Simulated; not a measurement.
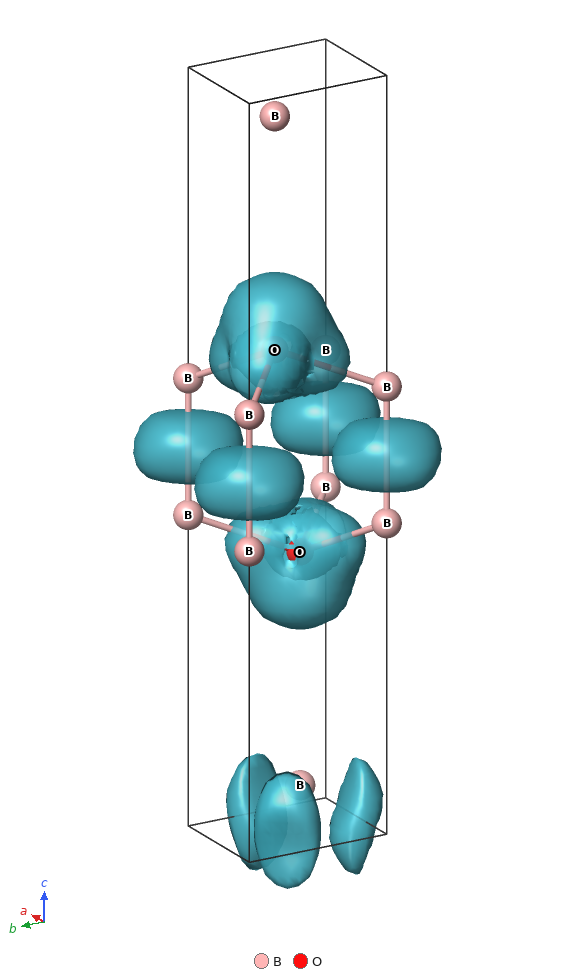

The picture shows: B2O. Isosurface of the electron localisation function at 0.75 (cyan), seen at an oblique angle. Only the valence region is drawn (cores and ρ < 0.01 e/Å³ removed). Sticks mark near contacts.

Space group P-3m1; changed on purpose from its base cell (shift of B3 along [0 0 1], its symmetry partners moved alike: +0.151 A in the relaxed cell; volume per atom at fixed shape 8.0380); not relaxed (largest force 1.1 eV/Å); computed pressure about 12 GPa in this cell.

The calculation used DFT PBE+D3(BJ), scalar-relativistic, plane waves, PAW.

Core electrons are frozen (PAW), and the valence fields are smoothed inside the atomic spheres.

**Identify the bonds, lone pairs and shells in this picture.**

The surface consists of four regions between bonded B–B atoms and two regions on O in which the atom's valence shell and bonds are merged, counted in one cell of 6 atoms. Any copies at cell faces, edges or corners count once. Profiles from the grid: B–O (1.51 Å): the ELF peaks at about 0.90 between the atoms. B–B (1.64 Å): the ELF peaks at about 0.85 between the atoms.

**Metal or insulator at this level of theory?**

It is metallic or semimetallic at this level of theory: no gap opens.

Time and hardware: the PBE+D3(BJ) single point behind this (6 atoms in its input) needed 6.1 s of wall time on 2 threads of Arm Neoverse V1, with a peak memory of 0.41 GiB. The command was `dft run input.yaml --threads 2 --pin off --max-ram 4096MiB --backend cpu --events-out ev --progress --plain --runs-dir out`. The host was shared, so the time is rough. The program was a development build.
